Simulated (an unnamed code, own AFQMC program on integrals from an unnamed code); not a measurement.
# AuSiH₃ (singlet): quantum Monte Carlo beside coupled cluster at distance Au1–Si2 = 5.048 Å, def2-SVP, part 2 of 2

unnamed code, Gaussian basis, and an in-house AFQMC program on its integrals; all values are calculated; def2-SVP, frozen cores.

## Step 12: CCSD(T) on UHF

in.yaml reads:

```yaml
crystal:
  periodic: [false, false, false]
  atoms:
    - {symbol: Au, position_ang: [-4.340173, 0.027907, 0.024336]}
    - {symbol: Si, position_ang: [0.707643, -0.004550, -0.003968]}
    - {symbol: H, position_ang: [1.201877, -1.406676, -0.001676]}
    - {symbol: H, position_ang: [1.222147, 0.696043, 1.202135]}
    - {symbol: H, position_ang: [1.208505, 0.687275, -1.220825]}
basis:
  gaussian: {orbitals: def2-SVP}
magnetization: {spin_polarized: true, initial_magnetization: 0}
correlation: {method: ccsd_t, electrons: outside_noble_gas, hamiltonian_folder: ham}
```

Launch:

```bash
$ dft run in.yaml --threads 1 --pin off --events-out ev --progress --plain --max-ram 16896MiB --backend cuda --devices 0, --max-vram 18GiB
```

Standard output, cut to the lines that bear on the results:

```text
Functional definition: HF
  name "HF"
  cite "Fock, Z. Phys. 61, 126 (1930) doi:10.1007/BF01340294"
  parent pbe
[...]
651 factors; integrals over basis functions are off by at most 9.8e-4 eV
[...]
mean field -11573.52663506 eV, -425.3192590204 hartree, gradient 3.8e-6 eV, S^2 0.998687; 24 other end points of the search recorded, 0 dependent functions left out
determinant -11573.52663506 eV, -425.3192590204 hartree, with singles and doubles -11583.31388057 eV, -425.6789336587 hartree
determinant -11571.67604323 eV, -425.2512510250 hartree, with singles and doubles -11581.42840437 eV, -425.6096436866 hartree
determinant -11571.67576236 eV, -425.2512407033 hartree, with singles and doubles -11581.43023002 eV, -425.6097107778 hartree
determinant -11571.67555923 eV, -425.2512332382 hartree, with singles and doubles -11581.42830046 eV, -425.6096398678 hartree
determinant -11571.67521993 eV, -425.2512207692 hartree, with singles and doubles -11581.42813549 eV, -425.6096338053 hartree
determinant -11570.60179970 eV, -425.2117733034 hartree, with singles and doubles -11582.04056954 eV, -425.6321403415 hartree
determinant -11571.13216564 eV, -425.2312638921 hartree, with singles and doubles -11582.70685582 eV, -425.6566259108 hartree
9 core orbitals not correlated: weight in the atoms' cores, before any rotation towards them, 1.000 or more for the frozen orbitals, at most 0.000 for the correlated occupied ones
reference -11573.52663506 eV, -425.3192590204 hartree; 9, 9 occupied and 47, 47 virtual orbitals, 651 factors
second order -9.41177113 eV of doubles, -0.00000000 eV of singles
cycle   1  -9.78733024 eV  change   -8.5e-5 eV  update   5.7e-4
[...]
cycle   8  -9.78751515 eV  change    6.6e-6 eV  update   1.0e-5
perturbative correction -0.16468047 eV, -0.0060518957 hartree
Total energy: -11583.47883069 eV, -425.6849954638 hartree
```

It took 12 s on 1 × NVIDIA H100 80GB HBM3 with 1 thread of AMD EPYC 7R13 (Zen 3), shared host; peak host memory 1.7 GiB.

From the report: ⟨S²⟩ of the determinant 0.999 (pure singlet: 0.00); correlation -9.9522 eV; T1 0.013; largest double amplitude 0.03. The determinant is far from a pure spin state, so its energy mixes those of several spin states (harmless only where they are near-degenerate, as at dissociation).

This run also writes the integrals to the folder ham.

## Step 13: CCSDT(Q) on UHF

Edit in.yaml of step 12 so:

```diff
@@ -11,2 +11,2 @@
 magnetization: {spin_polarized: true, initial_magnetization: 0}
-correlation: {method: ccsd_t, electrons: outside_noble_gas, hamiltonian_folder: ham}
+correlation: {method: ccsdt_q, electrons: outside_noble_gas}
```

Launched as before.

Standard output, cut to the lines that bear on the results:

```text
Functional definition: HF
  name "HF"
  cite "Fock, Z. Phys. 61, 126 (1930) doi:10.1007/BF01340294"
  parent pbe
[...]
1096 factors; integrals over basis functions are off by at most 2.0e-7 eV
[...]
mean field -11573.52666180 eV, -425.3192600030 hartree, gradient 1.5e-6 eV, S^2 0.998687; 23 other end points of the search recorded, 0 dependent functions left out
determinant -11573.52666180 eV, -425.3192600030 hartree, with singles and doubles -11583.31391234 eV, -425.6789348265 hartree
determinant -11571.67606931 eV, -425.2512519833 hartree, with singles and doubles -11581.42844932 eV, -425.6096453384 hartree
determinant -11571.67578591 eV, -425.2512415688 hartree, with singles and doubles -11581.43027127 eV, -425.6097122939 hartree
determinant -11571.67558389 eV, -425.2512341444 hartree, with singles and doubles -11581.42834366 eV, -425.6096414554 hartree
determinant -11571.67524536 eV, -425.2512217037 hartree, with singles and doubles -11581.42817948 eV, -425.6096354219 hartree
determinant -11570.60183535 eV, -425.2117746136 hartree, with singles and doubles -11582.04061741 eV, -425.6321421007 hartree
determinant -11571.13217046 eV, -425.2312640694 hartree, with singles and doubles -11582.70689107 eV, -425.6566272062 hartree
9 core orbitals not correlated: weight in the atoms' cores, before any rotation towards them, 1.000 or more for the frozen orbitals, at most 0.000 for the correlated occupied ones
reference -11573.52666180 eV, -425.3192600030 hartree; 9, 9 occupied and 47, 47 virtual orbitals, 1096 factors
second order -9.41180114 eV of doubles, -0.00000000 eV of singles
cycle   1  -9.46918910 eV  change   -5.7e-2 eV  update   8.5e-2
[...]
cycle  44  -9.96980728 eV  change   -2.3e-7 eV  update   2.2e-6
perturbative correction -0.00715292 eV, -0.0002628649 hartree
WARN: the results are in doubt because among natural orbitals the method converges to other amplitudes
Total energy: -11583.50362200 eV, -425.6859065277 hartree
In doubt: among natural orbitals the method converges to other amplitudes
```

Run time: 36 s. Hardware: 1 × NVIDIA H100 80GB HBM3 with 1 thread of AMD EPYC 7R13 (Zen 3), shared host; peak host memory 1.7 GiB.

From the report: ⟨S²⟩ of the determinant 0.999 (pure singlet: 0.00); correlation -9.9770 eV; T1 0.013; largest double amplitude 0.09. The determinant is far from a pure spin state, so its energy mixes those of several spin states (harmless only where they are near-degenerate, as at dissociation). The program marks this result as in doubt; its last lines say why.

## Step 14: Phaseless AFQMC, CISD trial on UHF

It reads the integrals that the CCSD(T) run on this determinant wrote.

Launch:

```bash
$ afqmc ham --method phaseless --trial cisd --walkers 4000 --populations 20 --least-time 60 --time-step 0.005 --steps-per-block 50 --equilibration-blocks 40 --max-blocks 4000 --target-error 0.00051 --factor-cut 1e-05 --start spin_pure --seed 1711 --release-times 0.24,0.6,1.2,1.8,2.6 --release-step 0.04 --release-every 4 --taylor-order 6
```

Standard output:

```text
orbitals 56  electrons 9 9  factors 426 of 651
reference energy -425.31925902 Eh
CCSD correlation -0.35968467 Eh in 16 cycles, weight of the determinant in the CISD state 0.8714
energy of the start -425.674917 Eh
 block  time / (1/Eh)  mean weight  energy / Eh
     1     0.250  1.0001  -425.670084
     2     0.500  0.9996  -425.674860
     3     0.750  1.0001  -425.678047
     4     1.000  0.9997  -425.680344
     5     1.250  1.0001  -425.682060
     6     1.500  0.9998  -425.682656
     7     1.750  0.9998  -425.683593
     8     2.000  1.0002  -425.683812
     9     2.250  0.9995  -425.683899
    10     2.500  1.0005  -425.685444
    11     2.750  1.0003  -425.685057
    13     3.250  0.9997  -425.685733
    15     3.750  1.0004  -425.685234
    17     4.250  1.0000  -425.686707
    19     4.750  1.0000  -425.686775
    21     5.250  0.9998  -425.686331
    23     5.750  1.0003  -425.686556
    25     6.250  1.0002  -425.686432
    27     6.750  1.0001  -425.687287
    29     7.250  0.9998  -425.686325
    31     7.750  1.0002  -425.685401
    33     8.250  1.0001  -425.685259
    35     8.750  1.0004  -425.686178
    37     9.250  1.0000  -425.685910
    39     9.750  1.0001  -425.685951
    41    10.250  1.0004  -425.685602
    43    10.750  1.0001  -425.685826
    45    11.250  0.9998  -425.686606
    47    11.750  0.9999  -425.687457
    49    12.250  1.0000  -425.686182
    51    12.750  1.0004  -425.684873
    53    13.250  1.0001  -425.685776
    55    13.750  1.0000  -425.685708
    57    14.250  0.9998  -425.685300
    59    14.750  0.9999  -425.686293
    61    15.250  0.9995  -425.686279
    63    15.750  1.0006  -425.685659
    65    16.250  1.0000  -425.685698
    67    16.750  1.0000  -425.685520
    69    17.250  1.0002  -425.685788
    71    17.750  1.0001  -425.685733
    73    18.250  0.9997  -425.686285
    75    18.750  1.0001  -425.686118
    77    19.250  0.9997  -425.685805
    79    19.750  0.9999  -425.686985
    81    20.250  0.9998  -425.686025
    83    20.750  0.9995  -425.687425
    85    21.250  0.9999  -425.686621
    87    21.750  1.0001  -425.686340
    89    22.250  1.0000  -425.686408
error from the spread of 20 populations
released: time / (1/Eh)  energy / Eh  error  mean overlap
  0.24  -425.686214  0.000197  0.9995
  0.60  -425.686398  0.000146  0.9918
  1.20  -425.686479  0.000164  0.9854
  1.80  -425.686659  0.000263  0.9781
  2.60  -425.685840  0.000376  0.9868
energy -425.686047 +/- 0.000116 Eh
```

Hardware: 1 × NVIDIA H100 80GB HBM3 with 2 threads of AMD EPYC 7R13 (Zen 3), shared host.

Energy -11583.5074 ± 0.0031 eV. Caveats: constraint bias not in the error.

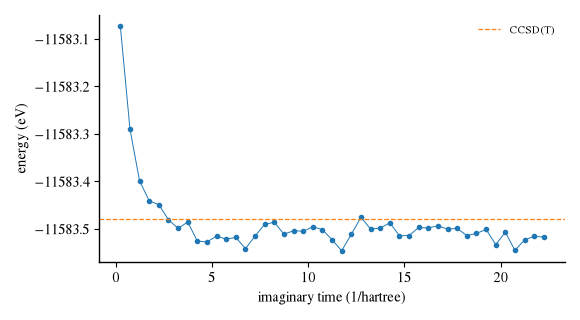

Block energies along the walk.

## Step 15: All levels side by side

On the RHF determinant, counted from CCSDT(Q) (a yardstick, not exact):

| level | energy (eV) | from CCSDT(Q) (kcal/mol) | statistical error (kcal/mol) |
| --- | --- | --- | --- |
| HF | -11571.1322 | +286.29 |  |
| MP2 | -11581.8262 | +39.68 |  |
| CCSD | -11582.6789 | +20.02 |  |
| CCSD(T) | -11583.5647 | -0.41 |  |
| CCSDT(Q) | -11583.5471 | 0.00 |  |
| Phaseless AFQMC, CISD trial, step 0.005, 4000 walkers | -11583.3268 | +5.08 | 0.31 |

On the UHF determinant, counted from CCSDT(Q) (a yardstick, not exact):

| level | energy (eV) | from CCSDT(Q) (kcal/mol) | statistical error (kcal/mol) |
| --- | --- | --- | --- |
| HF | -11573.5266 | +230.07 |  |
| MP2 | -11582.9384 | +13.03 |  |
| CCSD | -11583.3142 | +4.37 |  |
| CCSD(T) | -11583.4788 | +0.57 |  |
| CCSDT(Q) | -11583.5036 | 0.00 |  |
| Phaseless AFQMC, CISD trial, step 0.005, 4000 walkers | -11583.5074 | -0.09 | 0.07 |

The functionals' totals stand on their own zeros and serve differences with other points: PBE -11611.508 eV; r2SCAN -11615.468 eV; PBE0 -11611.214 eV; B3LYP -11616.939 eV; wB97M-V -11611.269 eV; B2PLYP -11604.619 eV.

## Step 16: Results

The summary covers parts 1 to 2.

| quantity | value |
| --- | --- |
| CCSD(T) on RHF from CCSDT(Q) | -0.41 kcal/mol |
| Phaseless AFQMC, CISD trial on RHF from CCSDT(Q) | +5.08 ± 0.31 kcal/mol |
| CCSD(T) on UHF from CCSDT(Q) | +0.57 kcal/mol |
| Phaseless AFQMC, CISD trial on UHF from CCSDT(Q) | -0.09 ± 0.07 kcal/mol |

On RHF the phaseless walk with the CISD trial lies +5.08 kcal/mol from CCSDT(Q), 16 times its error bar. On UHF the phaseless walk with the CISD trial lies -0.09 kcal/mol from CCSDT(Q), within three error bars. Error bars are statistical and leave out the constraint, the time step and what remains of the start. Au carries a core potential, and spin-orbit coupling is left out.
